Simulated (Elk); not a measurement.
**A series of single points on NbTe**

System: NbTe (P-6m2, 2 atoms in the cell).
Method: Kohn-Sham DFT of a periodic cell, LDA, APW+lo converged, no spin polarisation (Elk 11.2.3 (patched build)).

The 7 runs differ only in the geometry, by an even scaling of the cell at fixed fractional positions. The structure derives from a Materials Project entry.

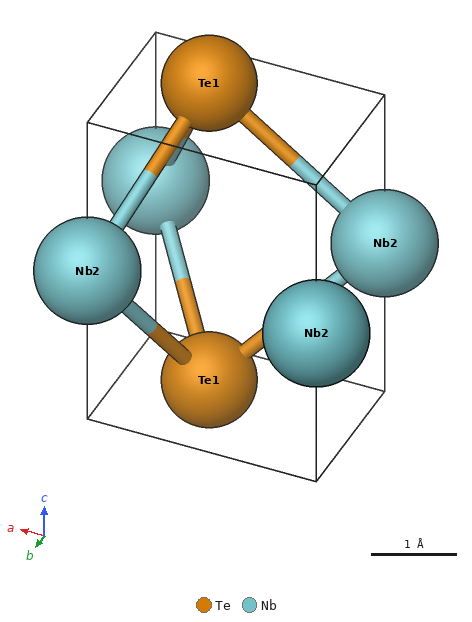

Figure 1. The structure of run 4 (ball-and-stick view of the cell of the calculation, seen at an oblique angle; atoms are numbered from 1 in the order of the input). An atom can appear more than once, as a periodic image.

**Input of run 4**
```
tasks
  0

xctype
  3

rgkmax
  10.0

gmaxvr
  20.0

lmaxapw
  10

lmaxo
  10

nrmtscf
  1.5

nxlo
  2

lorbcnd
  .true.

nempty
  8

epspot
  1e-06

epsengy
  1e-05

maxscl
  120

stype
  3

swidth
  0.001837466

tforce
  .true.

sppath
  './'

avec
  6.99760743718 0.00000000000 0.00000000000
  -3.49880371859 6.06010580639 0.00000000000
  0.00000000000 0.00000000000 6.98104703658

atoms
  2
  'Te.in'
  1
  0.6666666667 0.3333333333 0.0000000000   0.000 0.000 0.000
  'Nb.in'
  1
  0.0000000000 0.0000000000 0.5000000000   0.000 0.000 0.000

ngridk
  8 8 7
```

Command:
```bash
OMP_NUM_THREADS=2 elk
```

Lattice vectors (Å) and fractional positions of run 4:
```
   3.702974    0.000000    0.000000
  -1.851487    3.206870    0.000000
   0.000000    0.000000    3.694211
Te  0.666667  0.333333  0.000000
Nb  0.000000  0.000000  0.500000
```

Run 2 differs from it as follows:
```diff
-  6.99760743718 0.00000000000 0.00000000000
-  -3.49880371859 6.06010580639 0.00000000000
-  0.00000000000 0.00000000000 6.98104703658
+  6.90303358126 0.00000000000 0.00000000000
+  -3.45151679053 5.97820244451 0.00000000000
+  0.00000000000 0.00000000000 6.88669699718
```

**Results, with one run withheld**

```tsv
run	volume per atom (Å³)	free energy per atom, from the lowest run given (meV)
1	20.618	0.00
2	21.057	?
3	21.496	14.06
4	21.934	31.39
5	22.373	54.58
6	22.812	82.96
7	23.250	115.91
```

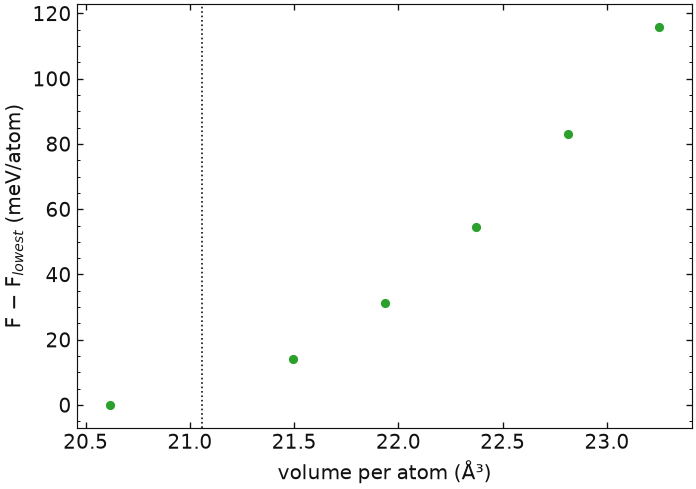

Figure 2. Free energy per atom of the runs given; the dotted line marks run 2.

Fit the runs given and predict run 2.

A cubic polynomial in V^(−2/3) (the Birch–Murnaghan form), fitted to the 6 runs given, misses them by at most 0.01 meV per atom. With x = V^(−2/3) − 0.12717 Å⁻², it reads F = 37.002 − 12985 x + 1.1228e+06 x² + 2.7177e+06 x³ (meV per atom). At run 2 it gives 3.32 meV per atom, and the run itself gives 3.31. The fit has its minimum at 20.655 Å³ per atom, where V d²F/dV² gives 142 GPa. Cell shape and fractional positions are held, so this is the stiffness under even scaling; the relaxed bulk modulus wasn't computed.

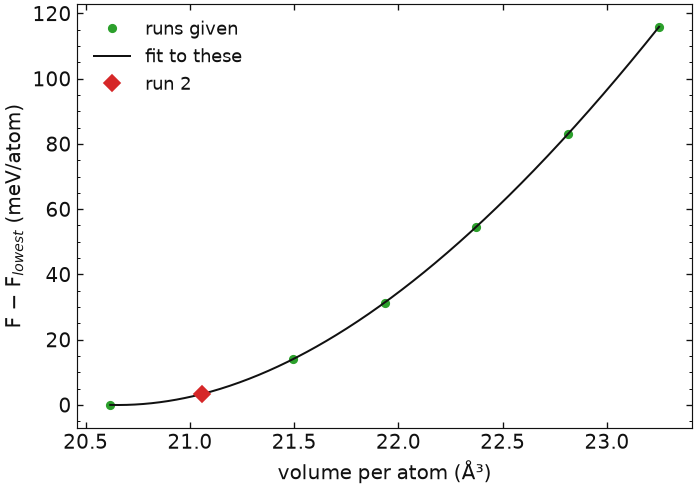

Figure 3. The fit and the withheld run.

**End of the output (run 2)**
```
[...]

Charges :
 core                        :    64.00000000
 valence                     :    29.00000000
 interstitial                :    4.085915626
 muffin-tins (core leakage)
  species : 1 (Te)
   atom 1                    :    49.90507963     (  0.7279098349E-03)
  species : 2 (Nb)
   atom 1                    :    39.00900474     (  0.8858955844E-06)
 total in muffin-tins        :    88.91408437
 total calculated charge     :    92.99926879
 total charge                :    93.00000000
 error                       :   0.7312053747E-03

┌──────────────────────────────┐
│ Self-consistent loop stopped │
└──────────────────────────────┘

Warning : core states of species 1 leak from the muffin-tin :   0.7279098349E-03

Wrote STATE.OUT

Forces :
 species :    1 (Te)
  atom :    1
   Hellmann-Feynman          :    -0.00000000   -0.00000000    0.00000000
   IBS                       :     0.00000000    0.00000000    0.00000000
   total force               :     0.00000000    0.00000000    0.00000000
   total magnitude           :     0.00000000
 species :    2 (Nb)
  atom :    1
   Hellmann-Feynman          :     0.00000000    0.00000000    0.00000000
   IBS                       :    -0.00000000   -0.00000000    0.00000000
   total force               :    -0.00000000   -0.00000000    0.00000000
   total magnitude           :     0.00000000
```

The program warns: core states of species 1 leak from the muffin-tin.

Cost: 7 timed runs behind this (LDA equation of state; inputs of 2 atoms) needed 2.4 to 2.8 min of wall time each (median 2.6 min), on 2 threads of Arm Neoverse V2. The hosts were shared with other jobs.
